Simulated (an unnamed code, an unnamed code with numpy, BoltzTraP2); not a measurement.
# NaCoO2: band edges, effective masses and transport, part 3 of 4

How do electrons and holes move in NaCoO2? Find the band edges, their curvature and the transport coefficients against doping.

unnamed code; DFT PBEsol, scalar-relativistic, plane waves, PAW.

So far, gap on the ground-state mesh (eV): step 2 (a first look on a coarse mesh) 0.731; step 3 (rough relaxation) 1.00; step 4 (relaxing the structure) 0.907; step 5 (tighter thresholds) 0.906; step 6 (band mesh and path) 0.907. The relaxed cell has a = 2.860, c = 5.327 Å (conventional setting).

## 9. Effective masses

The curvature is taken from levels at small steps around each extremum, in 13 directions and at two step lengths.

Input file input.yaml:

```yaml
crystal:
  lattice:
    - [2.8603227431, 2.743e-07, 0.0]
    - [-1.4301616091, 2.4771120214, 0.0]
    - [0.0, 0.0, 5.3270592063]
  atoms:
    - { symbol: Na, position: [0.0, 0.0, 0.5] }
    - { symbol: Co, position: [0.0, 0.0, 0.0] }
    - { symbol: O, position: [0.3333333333, 0.6666666667, 0.1850604955] }
    - { symbol: O, position: [0.6666666667, 0.3333333333, 0.8149395045] }
kpoints:
  mp_grid: { grid: [12, 12, 6] }
hamiltonian:
  xc: pbesol
scf:
  occupations: { method: gaussian, width: 0.01 }
  n_extra_bands: 10
output:
  eigenvalues: true
  eigenstates:
    kpoints:
      - [0.0, 0.265082821, 0.333041508]
      - [0.003641876, 0.263261883, 0.333041508]
      - [0.0, 0.268236778, 0.333041508]
      - [0.0, 0.265082821, 0.33982413]
      - [0.002575195, 0.266025408, 0.333041508]
      - [0.002575195, 0.261565039, 0.333041508]
      - [0.002575195, 0.263795224, 0.337837546]
      - [0.002575195, 0.263795224, 0.328245469]
      [... 151 more points cut here ...]
checkpoint:
  read: start.run
  write: ck
  compress: false
  write_wavefunctions: false
  write_every: 100000
```

Started as:

```bash
dft run input.yaml --threads 2 --pin off --max-ram 5120MiB --backend cpu --events-out ev --progress --plain --runs-dir out
```

Numbers of over 12 decimals in the logs are rounded to 6 here.

The program printed:

```text
[...]
Crystal: 4 atoms, lattice volume = 37.744 Å³
Basis set: ecut = 420 eV, 737 PW (Γ)
Bands: 29, of which v1, the nominal top of the filled ones, is band 19 counted from 1 (18 counted from 0)
Symmetry: 12 space group operations
[...]
k-points: 100 of 864
[...]
SCF iter   2: F=-7690.700359 eV  HF=-7690.700359 eV  |F-HF|=8.99e-10  |Δ(HF+E_count)|=   1.70e-8  Δρ=1.75e-6  dr2=4.07e-10  ethr=7.13e-12  ⟨swp⟩=3.9  Hψ=8415  notcnv=0
SCF 1 converged in 2 iterations: F = -7690.700359 eV  dr2 = 4.07e-10
[...]
SCF converged after 2 iterations
Free energy (F): -7690.700359 eV
[...]
Internal energy: -7690.700359 eV  (E = F + TS)
E sigma→0 (E₀):  -7690.700359 eV
Fermi energy:    11.365820 eV
[...]
--- Band table (eV; the first three rows and the last of 100) ---
  k-point 0: bands = [... 15 lower, 8.6866, 9.7432, 9.7432, 10.5490, 12.9835, 12.9835, 14.2522, 18.9071, ... 6 higher]
  k-point 1: bands = [... 15 lower, 8.6756, 9.7438, 9.7438, 10.6344, 12.9927, 12.9927, 14.5589, 18.7487, ... 6 higher]
  k-point 2: bands = [... 15 lower, 8.6543, 9.7451, 9.7451, 10.7543, 13.0111, 13.0111, 15.2900, 18.2140, ... 6 higher]
  k-point 99: bands = [... 15 lower, 6.6803, 9.9867, 10.6732, 10.6732, 12.4189, 12.4189, 19.3932, 19.3932, ... 6 higher]
```

Elapsed: 3.5 s, on 2 threads of Intel Xeon Platinum 8488C (Sapphire Rapids), shared host; peak memory 0.43 GiB.

Numbers from this step:

```yaml
gap: 0.89 eV
least_direct_gap_at_the_extrema: 0.938 eV
```

Principal masses from central differences at 0.008 and 0.03 1/Å; none where several bands meet, where no mass tensor could be fitted or where the gap at the point is too small for a parabola; further search points (duplicates, points on the flank of a listed extremum, points without a mass tensor) are left out. Band extrema:

| band | point | k1 | k2 | k3 | valleys in the zone | degeneracy | E - E_VBM (eV) | direct gap there (eV) | m1 (m_e) | m2 (m_e) | m3 (m_e) | DOS mass of one valley (m_e) | conductivity mass (m_e) | non-parabolicity (1/eV) |
| --- | --- | --- | --- | --- | --- | --- | --- | --- | --- | --- | --- | --- | --- | --- |
| conduction | (0,0.27,0.33) | 0 | 0.2651 | 0.333 | 6 | 1 | 0.89 | 0.938 | 0.626 | 1.3 | 1.37 | 1.04 | 0.97 | - |
| valence | (0,0.19,0.44) | 0 | 0.1859 | 0.4376 | 6 | 1 | 0 | 1.146 | 1.75 | 4.48 | 12.3 | 4.59 | 3.43 | - |

Cartesian directions of the cell. Directional masses, by row:

| band | point | branch from the edge | offset from the edge (eV) | m along 100 (m_e) | m along 010 (m_e) | m along 001 (m_e) | m along 110 (m_e) | m along 101 (m_e) | m along 011 (m_e) | m along 111 (m_e) |
| --- | --- | --- | --- | --- | --- | --- | --- | --- | --- | --- |
| conduction | (0,0.27,0.33) | 1 | 0 | 1.37 | 0.633 | 1.28 | 0.866 | 1.32 | 0.771 | 0.902 |
| valence | (0,0.19,0.44) | 1 | 0 | 12.1 | 2.51 | 2.55 | 4.18 | 4.19 | 1.75 | 2.45 |

The refined gap is 0.890 eV, 16 meV under the value on the ground-state mesh, which misses an extremum.

## 10. Transport from the interpolated bands

The bands are interpolated by star functions and summed on a fine mesh. With rigid bands and one relaxation time τ, the Seebeck coefficient is free of τ and the conductivities scale with it.

This step: DFT PBEsol, scalar-relativistic, plane waves, PAW (unnamed code with numpy post-processing).

Numbers from this step:

```
hole density-of-states mass at 300 K     : 13.6 m_e, all valleys
electron density-of-states mass at 300 K : 3.63 m_e, all valleys; rough where light
gap used                                 : 0.89 eV
```

Rigid bands, constant relaxation time; rows that the mesh does not resolve are left out; y agrees with x. Transport, by row, the first 40 of 48 rows:

| T (K) | doping (cm^-3, + holes) | mu - E_VBM (eV) | S x (uV/K) | S z (uV/K) | sigma/tau x (1/(Ω m s)) | sigma/tau z (1/(Ω m s)) | kappa_e/tau x (W/(m K s)) | kappa_e/tau z (W/(m K s)) | S² sigma/tau x (W/(m K² s)) | S² sigma/tau z (W/(m K² s)) | R_H, B along z (cm³/C) | Lorenz number (1e-8 V²/K²) | conductivity mass (m_e) | minority/majority carriers | mean S with tau ~ 1/DOS (uV/K) |
| --- | --- | --- | --- | --- | --- | --- | --- | --- | --- | --- | --- | --- | --- | --- | --- |
| 300 | -1.00e21 | 0.9787 | -103.7 | -101 | 2.70e19 | 1.71e19 | 1.70e14 | 1.07e14 | 2.90e11 | 1.74e11 | -0.00527 | 2.11 | 1.19 | 4.60e-17 | -59.3 |
| 300 | -3.00e20 | 0.9185 | -181.3 | -178.4 | 8.60e18 | 5.57e18 | 5.04e13 | 3.20e13 | 2.83e11 | 1.77e11 | -0.0178 | 1.94 | 1.11 | 1.60e-15 | -131.7 |
| 300 | -1.00e20 | 0.8807 | -266.6 | -263.9 | 2.92e18 | 1.90e18 | 1.65e13 | 1.05e13 | 2.08e11 | 1.33e11 | -0.0537 | 1.87 | 1.09 | 2.00e-14 | -214.2 |
| 300 | -3.00e19 | 0.8461 | -366.9 | -364.2 | 8.84e17 | 5.77e17 | 4.90e12 | 3.13e12 | 1.19e11 | 7.65e10 | -0.179 | 1.84 | 1.08 | 2.60e-13 | -313.1 |
| 300 | -1.00e19 | 0.8167 | -460.5 | -457.8 | 2.95e17 | 1.93e17 | 1.63e12 | 1.04e12 | 6.26e10 | 4.04e10 | -0.538 | 1.83 | 1.08 | 2.40e-12 | -406.3 |
| 300 | -3.00e18 | 0.7852 | -563.9 | -561.2 | 8.86e16 | 5.79e16 | 4.89e11 | 3.12e11 | 2.82e10 | 1.82e10 | -1.79 | 1.83 | 1.08 | 2.70e-11 | -509.5 |
| 300 | -1.00e18 | 0.7567 | -658.5 | -655.8 | 2.96e16 | 1.93e16 | 1.63e11 | 1.04e11 | 1.28e10 | 8.30e9 | -5.38 | 1.83 | 1.08 | 2.40e-10 | -604 |
| 300 | -1.00e17 | 0.6972 | -856.8 | -854.2 | 2.96e15 | 1.93e15 | 1.63e10 | 1.04e10 | 2.17e9 | 1.41e9 | -53.8 | 1.83 | 1.08 | 2.40e-8 | -802.4 |
| 300 | 1.00e17 | 0.244 | 991.7 | 987 | 5.58e14 | 9.13e14 | 2.53e9 | 3.57e9 | 5.48e8 | 8.89e8 | 28.7 | 1.42 | 4.17 | 2.40e-8 | 967.3 |
| 300 | 1.00e18 | 0.1845 | 793.3 | 788.6 | 5.58e15 | 9.13e15 | 2.53e10 | 3.57e10 | 3.51e9 | 5.68e9 | 2.87 | 1.42 | 4.17 | 2.40e-10 | 768.9 |
| 300 | 3.00e18 | 0.1561 | 698.6 | 693.9 | 1.67e16 | 2.74e16 | 7.59e10 | 1.07e11 | 8.16e9 | 1.32e10 | 0.956 | 1.42 | 4.17 | 2.70e-11 | 674.2 |
| 300 | 1.00e19 | 0.1249 | 594.9 | 590.2 | 5.57e16 | 9.12e16 | 2.53e11 | 3.57e11 | 1.97e10 | 3.18e10 | 0.287 | 1.42 | 4.17 | 2.40e-12 | 570.5 |
| 300 | 3.00e19 | 0.0963 | 500.3 | 495.5 | 1.67e17 | 2.74e17 | 7.60e11 | 1.07e12 | 4.18e10 | 6.72e10 | 0.0957 | 1.42 | 4.17 | 2.70e-13 | 475.8 |
| 300 | 1.00e20 | 0.0646 | 396.7 | 391.8 | 5.56e17 | 9.09e17 | 2.55e12 | 3.58e12 | 8.74e10 | 1.40e11 | 0.0288 | 1.43 | 4.18 | 2.40e-14 | 372.1 |
| 300 | 3.00e20 | 0.0344 | 302.7 | 297.4 | 1.66e18 | 2.71e18 | 7.74e12 | 1.08e13 | 1.52e11 | 2.39e11 | 0.00969 | 1.46 | 4.21 | 2.40e-15 | 277.5 |
| 300 | 1.00e21 | -0.003 | 201.6 | 194.8 | 5.38e18 | 8.77e18 | 2.69e13 | 3.71e13 | 2.19e11 | 3.33e11 | 0.00301 | 1.55 | 4.33 | 1.70e-16 | 174.2 |
| 600 | -1.00e21 | 0.9481 | -176.3 | -170.7 | 2.40e19 | 1.50e19 | 2.67e14 | 1.54e14 | 7.46e11 | 4.36e11 | -0.0051 | 1.82 | 1.34 | 3.70e-8 | -114.6 |
| 600 | -3.00e20 | 0.8674 | -268.7 | -263.5 | 7.60e18 | 4.79e18 | 8.12e13 | 4.78e13 | 5.48e11 | 3.33e11 | -0.0174 | 1.75 | 1.27 | 5.90e-7 | -206 |
| 600 | -1.00e20 | 0.8049 | -359.8 | -354.7 | 2.57e18 | 1.63e18 | 2.71e13 | 1.61e13 | 3.33e11 | 2.05e11 | -0.0525 | 1.73 | 1.25 | 6.00e-6 | -296.7 |
| 600 | -3.00e19 | 0.7406 | -462.2 | -457.2 | 7.76e17 | 4.92e17 | 8.16e12 | 4.85e12 | 1.66e11 | 1.03e11 | -0.175 | 1.73 | 1.24 | 6.90e-5 | -398.9 |
| 600 | -1.00e19 | 0.6832 | -556.3 | -551 | 2.59e17 | 1.64e17 | 2.77e12 | 1.69e12 | 8.02e10 | 5.00e10 | -0.526 | 1.77 | 1.24 | 6.30e-4 | -493 |
| 600 | -3.00e18 | 0.6211 | -657.5 | -649.8 | 7.84e16 | 4.98e16 | 1.01e12 | 7.48e11 | 3.39e10 | 2.10e10 | -1.74 | 2.23 | 1.24 | 0.0069 | -595.6 |
| 600 | -1.00e18 | 0.5668 | -732.8 | -706.7 | 2.77e16 | 1.78e16 | 8.13e11 | 9.04e11 | 1.49e10 | 8.89e9 | -4.88 | 5.76 | - | 0.056 | -681.8 |
| 600 | -1.00e17 | 0.5026 | -671.6 | -480.1 | 8.81e15 | 6.31e15 | 1.74e12 | 2.12e12 | 3.97e9 | 1.45e9 | -13.8 | 39 | - | 0.67 | -740 |
| 600 | 1.00e17 | 0.4822 | -525.9 | -226.6 | 6.64e15 | 5.29e15 | 2.25e12 | 2.51e12 | 1.84e9 | 2.72e8 | -16.1 | 62.9 | - | 0.67 | -713.9 |
| 600 | 1.00e18 | 0.4179 | 392.6 | 606.5 | 6.03e15 | 7.54e15 | 2.46e12 | 1.77e12 | 9.30e8 | 2.77e9 | -4.05 | 56.8 | - | 0.056 | -139 |
| 600 | 3.00e18 | 0.3638 | 704.3 | 721.6 | 1.33e16 | 1.91e16 | 1.20e12 | 7.78e11 | 6.62e9 | 9.92e9 | 0.599 | 11.6 | 5.58 | 0.0069 | 503.3 |
| 600 | 1.00e19 | 0.3018 | 669.7 | 648.5 | 4.26e16 | 6.21e16 | 6.84e11 | 5.13e11 | 1.91e10 | 2.61e10 | 0.318 | 2.13 | 5.75 | 6.30e-4 | 603.4 |
| 600 | 3.00e19 | 0.2449 | 581.5 | 556.6 | 1.27e17 | 1.86e17 | 1.14e12 | 9.77e11 | 4.30e10 | 5.75e10 | 0.11 | 1.23 | 5.77 | 7.00e-5 | 529.6 |
| 600 | 1.00e20 | 0.1823 | 478.7 | 453.2 | 4.22e17 | 6.16e17 | 3.45e12 | 3.04e12 | 9.68e10 | 1.27e11 | 0.0333 | 1.13 | 5.79 | 6.20e-6 | 428.2 |
| 600 | 3.00e20 | 0.1244 | 384.6 | 358.7 | 1.26e18 | 1.83e18 | 1.02e13 | 9.00e12 | 1.86e11 | 2.35e11 | 0.0111 | 1.13 | 5.83 | 6.80e-7 | 333.7 |
| 600 | 1.00e21 | 0.0584 | 282.8 | 255.3 | 4.10e18 | 5.88e18 | 3.38e13 | 2.93e13 | 3.28e11 | 3.84e11 | 0.00337 | 1.15 | 6 | 5.70e-8 | 229.8 |
| 900 | -1.00e21 | 0.8969 | -227.6 | -214.4 | 2.05e19 | 1.24e19 | 3.06e14 | 1.46e14 | 1.06e12 | 5.68e11 | -0.00491 | 1.58 | 1.58 | 6.40e-5 | -157.7 |
| 900 | -3.00e20 | 0.7911 | -324.7 | -312.6 | 6.45e18 | 3.93e18 | 9.55e13 | 4.76e13 | 6.80e11 | 3.84e11 | -0.0168 | 1.57 | 1.51 | 8.40e-4 | -255.1 |
| 900 | -1.00e20 | 0.7027 | -415.5 | -402.4 | 2.20e18 | 1.34e18 | 3.60e13 | 2.05e13 | 3.79e11 | 2.18e11 | -0.0504 | 1.79 | 1.49 | 0.0078 | -346.9 |
| 900 | -3.00e19 | 0.6135 | -499 | -473.4 | 7.18e17 | 4.44e17 | 2.34e13 | 2.00e13 | 1.79e11 | 9.96e10 | -0.154 | 3.94 | - | 0.076 | -440.1 |
| 900 | -1.00e19 | 0.5548 | -513.6 | -445.4 | 3.52e17 | 2.26e17 | 3.17e13 | 3.18e13 | 9.28e10 | 4.48e10 | -0.301 | 11.4 | - | 0.35 | -490.3 |
| 900 | -3.00e18 | 0.5265 | -481.8 | -369.1 | 2.57e17 | 1.73e17 | 4.01e13 | 4.02e13 | 5.97e10 | 2.35e10 | -0.389 | 19.5 | - | 0.72 | -502.3 |
| 900 | -1.00e18 | 0.5179 | -463.3 | -333.9 | 2.36e17 | 1.62e17 | 4.31e13 | 4.28e13 | 5.06e10 | 1.80e10 | -0.414 | 22.7 | - | 0.89 | -502.8 |
| 900 | -1.00e17 | 0.514 | -453.3 | -316 | 2.27e17 | 1.57e17 | 4.46e13 | 4.39e13 | 4.66e10 | 1.57e10 | -0.424 | 24.2 | - | 0.99 | -502.4 |

Mean of the diagonal. The Seebeck coefficient by p-type doping:

| p-type doping (cm^-3) | 300 K (μV/K) | 600 K (μV/K) | 900 K (μV/K) |
| --- | --- | --- | --- |
| 1.0e17 | 990 | -426 | -404 |
| 1.0e18 | 792 | 464 | -390 |
| 3.0e18 | 697 | 710 | -355 |
| 1.0e19 | 593 | 663 | -198 |
| 3.0e19 | 499 | 573 | 207 |
| 1.0e20 | 395 | 470 | 455 |
| 3.0e20 | 301 | 376 | 413 |
| 1.0e21 | 199 | 274 | 316 |

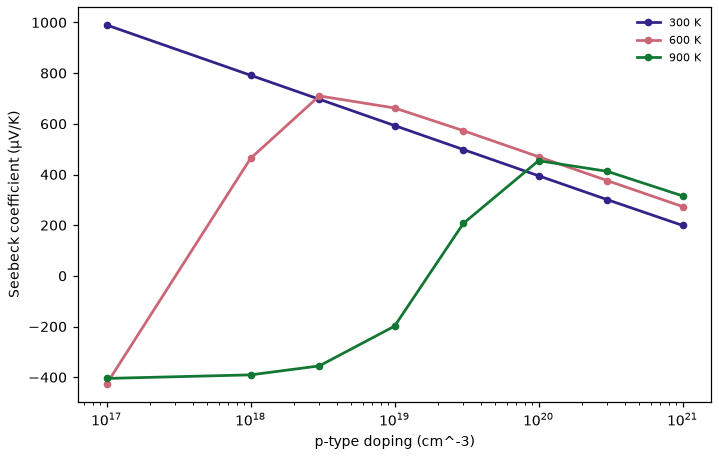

Seebeck coefficient, plotted against p-type doping.

The density of states has structure finer than the step of the table below, so its rows give means over 0.25 eV, whole bins alone (the curve runs from -1.5 to 2.38 eV). Peaks (eV: height): -0.920: 11.1, -0.420: 11.8, -0.220: 14.7, 1.580: 10.5, 1.860: 5.95.

Table of density of states by energy, zero at the valence-band maximum; means over each step:

| energy (eV) | density of states (states/eV/cell) |
| --- | --- |
| -1.25 | 0.370 |
| -1.00 | 5.37 |
| -0.75 | 3.14 |
| -0.50 | 6.13 |
| -0.25 | 7.82 |
| 0.00 | 1.16 |
| 0.25 | 0 |
| 0.50 | 0 |
| 0.75 | 0 |
| 1.00 | 0.727 |
| 1.25 | 3.12 |
| 1.50 | 6.17 |
| 1.75 | 3.78 |
| 2.00 | 2.20 |
| 2.25 | 0 |

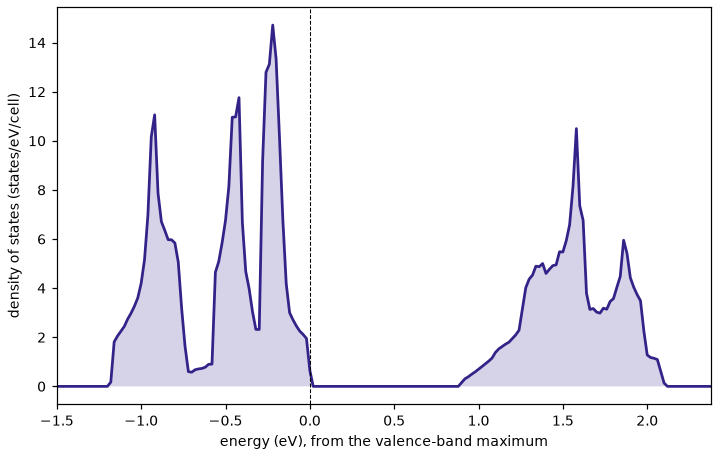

Density of states, plotted against energy.

The hot, lightly doped rows show conduction by both carriers. Its onset is set by the gap, which a semilocal level does not get right.

Settings: bands on 18×18×10 points, 1868 star functions (5 a point), sums on 105×105×48; no shift of the gap.

The thermal density-of-states mass of electrons, 3.6 mₑ, agrees with 3.4 mₑ from the curvature and the valley count.

## 11. BoltzTraP2

BoltzTraP2 reads the same dense bands, as an independent check.

This step: DFT PBEsol, scalar-relativistic, plane waves, PAW; rigid bands, constant relaxation time (BoltzTraP2 26.3.1).

Started as:

```bash
btp2 -vv -n 2 interpolate -m 5 -e -0.1 -E 0.1 boltztrap.boltztrap
btp2 -vv -n 2 integrate interpolation.bt2 250:800:250
```

The program printed:

```text
[... loader messages cut ...]
INFO    │ successfully loaded a VASP calculation
INFO    │ Fermi energy: 0.417688
INFO    │ Number of independent second-order linear response tensors: 2
INFO    │ Nvalence (before BANDANA) = 38.0
INFO    │ BANDANA output
INFO    │ 14 0.235221 0.319226 True
INFO    │ 15 0.245496 0.319226 True
INFO    │ 16 0.358055 0.374438 True
INFO    │ 17 0.358055 0.393395 True
INFO    │ 18 0.387670 0.401029 True
INFO    │ 19 0.434367 0.478489 True
INFO    │ 20 0.451104 0.478489 True
INFO    │ Nvalence (after BANDANA chops off low and high lying bands) = 10.0
INFO    │ there are 330 irreducible k points in the input
INFO    │ 1650 irreducible k points have been requested
INFO    │ 12 unique rotations
INFO    │ 19800 total k points in the sphere
INFO    │ 1758 irreducible k points have been generated
INFO    │ the interpolation took 0.315 s
INFO    │ about to save the results to <dir>
INFO    │ saving the results took 0.0724 s
INFO    │ successfully loaded a BT2 calculation
INFO    │ Fermi energy: 0.417688
INFO    │ sucessfully loaded interpolation.bt2
INFO    │ rebuilding the bands took 0.384 s
INFO    │ computing the DOS took 0.189 s
INFO    │ smoothing the DOS took 0.000754 s
INFO    │ Temperatures: [250. 500. 750.]
INFO    │ Fermi level from DFT: 0.417688
INFO    │ Refined Fermi level: 0.417585
INFO    │ Intrinsic chemical potential for each T: [0.41758464 0.41758464 0.41758464]
INFO    │ Chemical potentials: [0.25723639 0.25763182 0.25802725 0.25842269 0.25881812 0.25921356
INFO    │  ...
INFO    │ computing the FD moments took 0.148 s
INFO    │ trace output file: interpolation.trace
INFO    │ conductivity/seebeck output file: interpolation.condtens
INFO    │ Hall coefficient output file: interpolation.halltens
INFO    │ JSON output file: interpolation.btj
```

Wall time 5.4 s (2 threads); peak memory 0.56 GiB.

(Part 3 of 4 ends here.)

[Launcher and loader lines and one remark on files are left out of these logs.]

[Logs are printed without paths, hosts, clocks, repeated set-up lines and the standing remarks that a program may print on its own settings, such as how far it seeks lower states.]

[Hosts, paths, dates, database ids (printed as entryN), source tags and the programs' standing remarks are cut or masked in the printed files.]
